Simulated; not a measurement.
# TiBr₃Cl: a few steps of dynamics

What does TiBr₃Cl do in its first 40 fs with a Langevin thermostat, with the temperature set to 500 K?

Method: BLYP/6-31G* with D4 dispersion; program: unnamed code, Gaussian basis.

**1. The relaxed structure**

The structure was relaxed beforehand with PBE0-D4 in a triple-zeta def2 set.

SMILES `[Cl][Ti]([Br])([Br])[Br]`, 5 atoms, charge 0, spin multiplicity 1.

Atoms are counted from 1 here; the program's logs count them from 0.

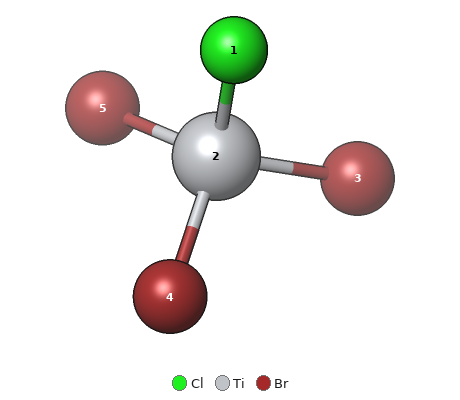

The structure; chlorine green, titanium light grey, bromine red; atoms are numbered from 1 in the order of the file.

**2. Dynamics**

Input file in.yaml:

```yaml
crystal:
  periodic: [false, false, false]
  atoms:
    - {symbol: Cl, position_ang: [-0.835059, -0.212848, 2.005719]}
    - {symbol: Ti, position_ang: [-0.002683, -0.017693, 0.021905]}
    - {symbol: Br, position_ang: [1.913518, -1.306222, -0.144641]}
    - {symbol: Br, position_ang: [-1.550747, -0.736832, -1.542131]}
    - {symbol: Br, position_ang: [0.524871, 2.199994, -0.382351]}
basis:
  gaussian: {orbitals: "6-31G*"}
hamiltonian: {xc: {name: BLYP}, dispersion: d4}
md: {timestep: 2 fs, n_steps: 20, ensemble: nvt_langevin, temperature: 500, initial_velocities: maxwell_boltzmann, friction: 0.01, seed: 497}
```

Started as:

```console
dft run in.yaml --threads 4 --pin off --events-out ev --progress --plain --max-ram 11315MiB
```

Standard output:

```text
Functional definition: BLYP
  name "BLYP"
  cite "Becke, Phys. Rev. A 38, 3098 (1988) doi:10.1103/PhysRevA.38.3098"
  cite "Lee, Yang & Parr, Phys. Rev. B 37, 785 (1988) doi:10.1103/PhysRevB.37.785"
  parameter beta = 0.0042
  parameter a = 0.04918
  parameter b = 0.132
  parameter c = 0.2533
  parameter d = 0.349
  exchange = b88_x(beta = beta)
  correlation = lyp_c(a = a, b = b, c = c, d = d)
1691 factors; their error is unknown
mean field evaluation 1: about -245759.9916 eV, gradient 1.9e1 eV
mean field evaluation 2: about -245756.4389 eV, gradient 4.6e1 eV
mean field evaluation 4: about -245759.6297 eV, gradient 2.4e1 eV
mean field evaluation 8: about -245760.8678 eV, gradient 1.7e-5 eV
mean field -245760.86780476 eV, -9031.5453091258 hartree, gradient 1.3e-5 eV, S^2 0.000000; 0 other end points of the search recorded, 0 dependent functions left out
the calculation of the forces begins
reference -245760.86819955 eV, -9031.5453236341 hartree; 72, 72 occupied and 88, 88 virtual orbitals, 1691 factors
md step     0: t =     0.00 fs  T =   400.0 K  F+E_penalty+E_count = -245761.43981208 eV  E_kin = 0.258520 eV  (44 SCF iters)
these checks for a lower state are left out or cut short: starts, cluster_reference, orbital_swaps, neighbouring_geometries, increment
1691 factors; their error is unknown
mean field evaluation 16: about -245760.8657 eV, gradient 1.5e-4 eV
mean field -245760.86568016 eV, -9031.5452310482 hartree, gradient 1.2e-5 eV, S^2 0.000000; 0 other end points of the search recorded, 0 dependent functions left out
the calculation of the forces begins
reference -245760.86607493 eV, -9031.5452455555 hartree; 72, 72 occupied and 88, 88 virtual orbitals, 1691 factors
md step     1: t =     2.00 fs  T =   332.3 K  F+E_penalty+E_count = -245761.43796319 eV  E_kin = 0.214795 eV  (32 SCF iters)
these checks for a lower state are left out or cut short: starts, cluster_reference, orbital_swaps, neighbouring_geometries, increment
1691 factors; their error is unknown
mean field -245760.86131223 eV, -9031.5450705295 hartree, gradient 1.2e-5 eV, S^2 0.000000; 0 other end points of the search recorded, 0 dependent functions left out
the calculation of the forces begins
reference -245760.86170696 eV, -9031.5450850357 hartree; 72, 72 occupied and 88, 88 virtual orbitals, 1691 factors
md step     2: t =     4.00 fs  T =   335.4 K  F+E_penalty+E_count = -245761.43392750 eV  E_kin = 0.216781 eV  (32 SCF iters)
these checks for a lower state are left out or cut short: starts, cluster_reference, orbital_swaps, neighbouring_geometries, increment
1691 factors; their error is unknown
mean field evaluation 32: about -245760.8546 eV, gradient 1.2e-5 eV
mean field -245760.85460602 eV, -9031.5448240811 hartree, gradient 1.2e-5 eV, S^2 0.000000; 0 other end points of the search recorded, 0 dependent functions left out
the calculation of the forces begins
reference -245760.85500074 eV, -9031.5448385865 hartree; 72, 72 occupied and 88, 88 virtual orbitals, 1691 factors
md step     3: t =     6.00 fs  T =   367.6 K  F+E_penalty+E_count = -245761.42749773 eV  E_kin = 0.237586 eV  (31 SCF iters)
these checks for a lower state are left out or cut short: starts, cluster_reference, orbital_swaps, neighbouring_geometries, increment
1691 factors; their error is unknown
mean field -245760.84596516 eV, -9031.5445065353 hartree, gradient 1.3e-5 eV, S^2 0.000000; 0 other end points of the search recorded, 0 dependent functions left out
the calculation of the forces begins
reference -245760.84635989 eV, -9031.5445210413 hartree; 72, 72 occupied and 88, 88 virtual orbitals, 1691 factors
md step     4: t =     8.00 fs  T =   288.2 K  F+E_penalty+E_count = -245761.41891137 eV  E_kin = 0.186270 eV  (32 SCF iters)
these checks for a lower state are left out or cut short: starts, cluster_reference, orbital_swaps, neighbouring_geometries, increment
1691 factors; their error is unknown
mean field -245760.83697882 eV, -9031.5441762934 hartree, gradient 1.3e-5 eV, S^2 0.000000; 0 other end points of the search recorded, 0 dependent functions left out
the calculation of the forces begins
reference -245760.83737361 eV, -9031.5441908015 hartree; 72, 72 occupied and 88, 88 virtual orbitals, 1691 factors
md step     5: t =    10.00 fs  T =   257.0 K  F+E_penalty+E_count = -245761.40966779 eV  E_kin = 0.166082 eV  (32 SCF iters)
these checks for a lower state are left out or cut short: starts, cluster_reference, orbital_swaps, neighbouring_geometries, increment
1691 factors; their error is unknown
mean field -245760.82907779 eV, -9031.5438859359 hartree, gradient 1.3e-5 eV, S^2 0.000000; 0 other end points of the search recorded, 0 dependent functions left out
the calculation of the forces begins
reference -245760.82947268 eV, -9031.5439004477 hartree; 72, 72 occupied and 88, 88 virtual orbitals, 1691 factors
md step     6: t =    12.00 fs  T =   271.0 K  F+E_penalty+E_count = -245761.40117902 eV  E_kin = 0.175130 eV  (32 SCF iters)
these checks for a lower state are left out or cut short: starts, cluster_reference, orbital_swaps, neighbouring_geometries, increment
1691 factors; their error is unknown
mean field -245760.82359696 eV, -9031.5436845191 hartree, gradient 1.3e-5 eV, S^2 0.000000; 0 other end points of the search recorded, 0 dependent functions left out
the calculation of the forces begins
reference -245760.82399194 eV, -9031.5436990343 hartree; 72, 72 occupied and 88, 88 virtual orbitals, 1691 factors
md step     7: t =    14.00 fs  T =   246.6 K  F+E_penalty+E_count = -245761.39503267 eV  E_kin = 0.159409 eV  (31 SCF iters)
these checks for a lower state are left out or cut short: starts, cluster_reference, orbital_swaps, neighbouring_geometries, increment
1691 factors; their error is unknown
mean field evaluation 64: about -245760.8195 eV, gradient 2.0e-5 eV
mean field -245760.81946903 eV, -9031.5435328204 hartree, gradient 1.3e-5 eV, S^2 0.000000; 0 other end points of the search recorded, 0 dependent functions left out
the calculation of the forces begins
reference -245760.81986409 eV, -9031.5435473386 hartree; 72, 72 occupied and 88, 88 virtual orbitals, 1691 factors
md step     8: t =    16.00 fs  T =   242.9 K  F+E_penalty+E_count = -245761.39030325 eV  E_kin = 0.157000 eV  (32 SCF iters)
these checks for a lower state are left out or cut short: starts, cluster_reference, orbital_swaps, neighbouring_geometries, increment
1691 factors; their error is unknown
mean field -245760.81668847 eV, -9031.5434306366 hartree, gradient 1.3e-5 eV, S^2 0.000000; 0 other end points of the search recorded, 0 dependent functions left out
the calculation of the forces begins
reference -245760.81708358 eV, -9031.5434451569 hartree; 72, 72 occupied and 88, 88 virtual orbitals, 1691 factors
md step     9: t =    18.00 fs  T =   224.2 K  F+E_penalty+E_count = -245761.38707859 eV  E_kin = 0.144904 eV  (32 SCF iters)
these checks for a lower state are left out or cut short: starts, cluster_reference, orbital_swaps, neighbouring_geometries, increment
1691 factors; their error is unknown
mean field -245760.81853513 eV, -9031.5434985000 hartree, gradient 1.3e-5 eV, S^2 0.000000; 0 other end points of the search recorded, 0 dependent functions left out
the calculation of the forces begins
reference -245760.81893028 eV, -9031.5435130216 hartree; 72, 72 occupied and 88, 88 virtual orbitals, 1691 factors
md step    10: t =    20.00 fs  T =   208.2 K  F+E_penalty+E_count = -245761.38856323 eV  E_kin = 0.134558 eV  (33 SCF iters)
these checks for a lower state are left out or cut short: starts, cluster_reference, orbital_swaps, neighbouring_geometries, increment
1691 factors; their error is unknown
mean field -245760.82460686 eV, -9031.5437216323 hartree, gradient 1.3e-5 eV, S^2 0.000000; 0 other end points of the search recorded, 0 dependent functions left out
the calculation of the forces begins
reference -245760.82500203 eV, -9031.5437361543 hartree; 72, 72 occupied and 88, 88 virtual orbitals, 1691 factors
md step    11: t =    22.00 fs  T =   281.5 K  F+E_penalty+E_count = -245761.39431017 eV  E_kin = 0.181961 eV  (32 SCF iters)
these checks for a lower state are left out or cut short: starts, cluster_reference, orbital_swaps, neighbouring_geometries, increment
1691 factors; their error is unknown
mean field -245760.83062916 eV, -9031.5439429474 hartree, gradient 1.3e-5 eV, S^2 0.000000; 0 other end points of the search recorded, 0 dependent functions left out
the calculation of the forces begins
reference -245760.83102431 eV, -9031.5439574689 hartree; 72, 72 occupied and 88, 88 virtual orbitals, 1691 factors
md step    12: t =    24.00 fs  T =   266.0 K  F+E_penalty+E_count = -245761.40011803 eV  E_kin = 0.171886 eV  (32 SCF iters)
these checks for a lower state are left out or cut short: starts, cluster_reference, orbital_swaps, neighbouring_geometries, increment
1691 factors; their error is unknown
mean field evaluation 96: about -245760.8780 eV, gradient 4.3e-1 eV
mean field -245760.83401936 eV, -9031.5440675352 hartree, gradient 1.3e-5 eV, S^2 0.000000; 0 other end points of the search recorded, 0 dependent functions left out
the calculation of the forces begins
reference -245760.83441447 eV, -9031.5440820552 hartree; 72, 72 occupied and 88, 88 virtual orbitals, 1691 factors
md step    13: t =    26.00 fs  T =   265.4 K  F+E_penalty+E_count = -245761.40345259 eV  E_kin = 0.171505 eV  (32 SCF iters)
these checks for a lower state are left out or cut short: starts, cluster_reference, orbital_swaps, neighbouring_geometries, increment
1691 factors; their error is unknown
mean field -245760.83555520 eV, -9031.5441239762 hartree, gradient 1.4e-5 eV, S^2 0.000000; 0 other end points of the search recorded, 0 dependent functions left out
the calculation of the forces begins
reference -245760.83595027 eV, -9031.5441384949 hartree; 72, 72 occupied and 88, 88 virtual orbitals, 1691 factors
md step    14: t =    28.00 fs  T =   328.0 K  F+E_penalty+E_count = -245761.40487135 eV  E_kin = 0.211982 eV  (32 SCF iters)
these checks for a lower state are left out or cut short: starts, cluster_reference, orbital_swaps, neighbouring_geometries, increment
1691 factors; their error is unknown
mean field -245760.83654149 eV, -9031.5441602217 hartree, gradient 1.4e-5 eV, S^2 0.000000; 0 other end points of the search recorded, 0 dependent functions left out
the calculation of the forces begins
reference -245760.83693655 eV, -9031.5441747397 hartree; 72, 72 occupied and 88, 88 virtual orbitals, 1691 factors
md step    15: t =    30.00 fs  T =   365.0 K  F+E_penalty+E_count = -245761.40557436 eV  E_kin = 0.235907 eV  (32 SCF iters)
these checks for a lower state are left out or cut short: starts, cluster_reference, orbital_swaps, neighbouring_geometries, increment
1691 factors; their error is unknown
mean field -245760.83444072 eV, -9031.5440830198 hartree, gradient 1.3e-5 eV, S^2 0.000000; 0 other end points of the search recorded, 0 dependent functions left out
the calculation of the forces begins
reference -245760.83483574 eV, -9031.5440975366 hartree; 72, 72 occupied and 88, 88 virtual orbitals, 1691 factors
md step    16: t =    32.00 fs  T =   309.6 K  F+E_penalty+E_count = -245761.40324614 eV  E_kin = 0.200077 eV  (31 SCF iters)
these checks for a lower state are left out or cut short: starts, cluster_reference, orbital_swaps, neighbouring_geometries, increment
1691 factors; their error is unknown
mean field evaluation 128: about -245760.8290 eV, gradient 1.5e-4 eV
mean field -245760.82904183 eV, -9031.5438846144 hartree, gradient 1.3e-5 eV, S^2 0.000000; 0 other end points of the search recorded, 0 dependent functions left out
the calculation of the forces begins
reference -245760.82943682 eV, -9031.5438991298 hartree; 72, 72 occupied and 88, 88 virtual orbitals, 1691 factors
md step    17: t =    34.00 fs  T =   278.2 K  F+E_penalty+E_count = -245761.39761295 eV  E_kin = 0.179797 eV  (32 SCF iters)
these checks for a lower state are left out or cut short: starts, cluster_reference, orbital_swaps, neighbouring_geometries, increment
1691 factors; their error is unknown
mean field -245760.82426224 eV, -9031.5437089676 hartree, gradient 1.4e-5 eV, S^2 0.000000; 0 other end points of the search recorded, 0 dependent functions left out
the calculation of the forces begins
reference -245760.82465723 eV, -9031.5437234833 hartree; 72, 72 occupied and 88, 88 virtual orbitals, 1691 factors
md step    18: t =    36.00 fs  T =   310.4 K  F+E_penalty+E_count = -245761.39238238 eV  E_kin = 0.200601 eV  (32 SCF iters)
these checks for a lower state are left out or cut short: starts, cluster_reference, orbital_swaps, neighbouring_geometries, increment
1691 factors; their error is unknown
mean field -245760.81950195 eV, -9031.5435340302 hartree, gradient 1.4e-5 eV, S^2 0.000000; 0 other end points of the search recorded, 0 dependent functions left out
the calculation of the forces begins
reference -245760.81989696 eV, -9031.5435485466 hartree; 72, 72 occupied and 88, 88 virtual orbitals, 1691 factors
md step    19: t =    38.00 fs  T =   276.3 K  F+E_penalty+E_count = -245761.38711405 eV  E_kin = 0.178560 eV  (32 SCF iters)
these checks for a lower state are left out or cut short: starts, cluster_reference, orbital_swaps, neighbouring_geometries, increment
1691 factors; their error is unknown
mean field -245760.81291005 eV, -9031.5432917821 hartree, gradient 1.4e-5 eV, S^2 0.000000; 0 other end points of the search recorded, 0 dependent functions left out
the calculation of the forces begins
reference -245760.81330506 eV, -9031.5433062986 hartree; 72, 72 occupied and 88, 88 virtual orbitals, 1691 factors
1691 factors; their error is unknown
mean field -245760.81291005 eV, -9031.5432917822 hartree, gradient 1.4e-5 eV, S^2 0.000000; 1 other end points of the search recorded, 0 dependent functions left out
the calculation of the forces begins
reference -245760.81330506 eV, -9031.5433062986 hartree; 72, 72 occupied and 88, 88 virtual orbitals, 1691 factors
md step    20: t =    40.00 fs  T =   316.1 K  F+E_penalty+E_count = -245761.38010086 eV  E_kin = 0.204315 eV  (20 SCF iters)
Total energy: -245761.38049588 eV, -9031.5641501767 hartree
Atom 0 at    -0.714084    -0.393578     2.024481 Å, force    -0.592020    -0.004176     0.906884 eV/Å
Atom 1 at    -0.101924     0.011397     0.013053 Å, force     0.717652    -0.003109    -0.751390 eV/Å
Atom 2 at     1.846838    -1.272920    -0.141785 Å, force     0.223581    -0.076948    -0.159577 eV/Å
Atom 3 at    -1.541164    -0.760220    -1.662010 Å, force    -0.252188    -0.012380    -0.047020 eV/Å
Atom 4 at     0.518073     2.246624    -0.360198 Å, force    -0.097026     0.096612     0.051103 eV/Å
Dipole moment:    -0.045134     0.018076    -0.007005 e Å
```

It took 63 s on 4 threads of Arm Neoverse V2, shared host.

**3. The trajectory**

Step by step, with energies from the first frame:

```tsv
time (fs)	T (K)	potential (meV)	Ti2–Br4 (Å)
0.0	400	0.0	2.315
2.0	332	1.8	2.307
4.0	335	5.9	2.299
6.0	368	12.3	2.291
8.0	288	20.9	2.282
10.0	257	30.1	2.274
12.0	271	38.6	2.268
14.0	247	44.8	2.265
16.0	243	49.5	2.263
18.0	224	52.7	2.263
20.0	208	51.2	2.266
22.0	282	45.5	2.272
24.0	266	39.7	2.279
26.0	265	36.4	2.284
28.0	328	34.9	2.290
30.0	365	34.2	2.298
32.0	310	36.6	2.307
34.0	278	42.2	2.315
36.0	310	47.4	2.323
38.0	276	52.7	2.330
40.0	316	59.7	2.339
```

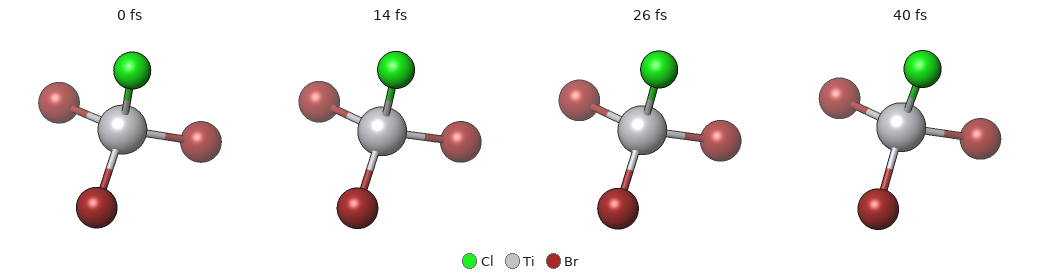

Four frames; sticks are those of the first frame.

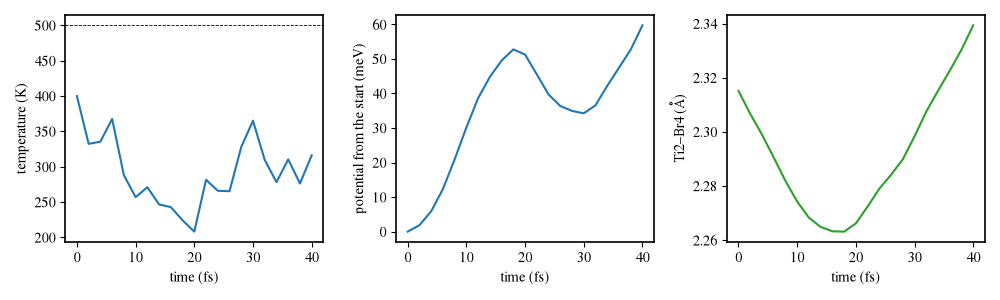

Temperature (the set value dashed), potential energy and the bond that swings most.

Positions (Å) and forces (eV/Å) at 40.0 fs:

```xyz
5

Cl   -0.714   -0.394    2.024   -0.592   -0.004    0.907
Ti   -0.102    0.011    0.013    0.718   -0.003   -0.751
Br    1.847   -1.273   -0.142    0.224   -0.077   -0.160
Br   -1.541   -0.760   -1.662   -0.252   -0.012   -0.047
Br    0.518    2.247   -0.360   -0.097    0.097    0.051
```

**4. Results**

| quantity | value |
| --- | --- |
| length | 20 steps of 2.0 fs |
| temperature, first and last frame | 400, 316 K |
| temperature, second half | mean 291 K, from 208 to 365 K |
| swing of the potential | 60 meV |
| range of Ti2–Br4 | 2.263 to 2.339 Å |

What this shows: The temperature starts at 400 K and ranges from 208 to 400 K; in so small a system it swings widely. The first value differs from the one set because the log counts other degrees of freedom than the draw of velocities did. Ti2–Br4 swings most, by 0.08 Å; no bond breaks. A run of 40 fs gives no averages.
